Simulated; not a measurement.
# Relaxation around Cl on the N site in Ge₃N₄

Cl on the N site in Ge₃N₄, a crystal with space group P6₃/m: charge state +1, in a supercell of 56 atoms whose total spin moment was set to 1 μB. The atoms were relaxed with PBEsol.

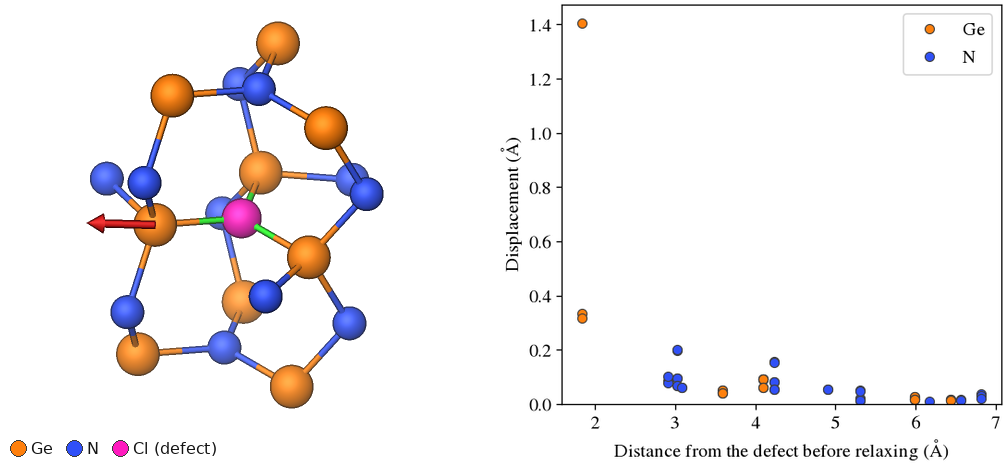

Left: the surroundings of the defect before relaxing, with arrows that show the displacements. Right: how far each other atom moves.

The nearest neighbours of the Cl atom are three Ge. Their distance from it grows from 1.84 to 2.52 Å on average. They don't all do so alike: afterwards they lie between 2.25 and 3.04 Å away. Nine N from farther out come as near as that, 2.76–3.14 Å away. Cl itself leaves the site's centre by 0.18 Å. The largest displacement of another atom is 1.40 Å; beyond 4.0 Å, half the shortest distance between a defect and its periodic image, no atom moves by more than 0.16 Å.

Cost of the run (relaxation of atoms, PBEsol, spin-polarised, Ge24N31Cl, 56 atoms, charge +1, k-mesh 1×1×1, cutoff 420 eV): 5.5 min of wall time on 4 threads of Arm Neoverse V1, shared host.
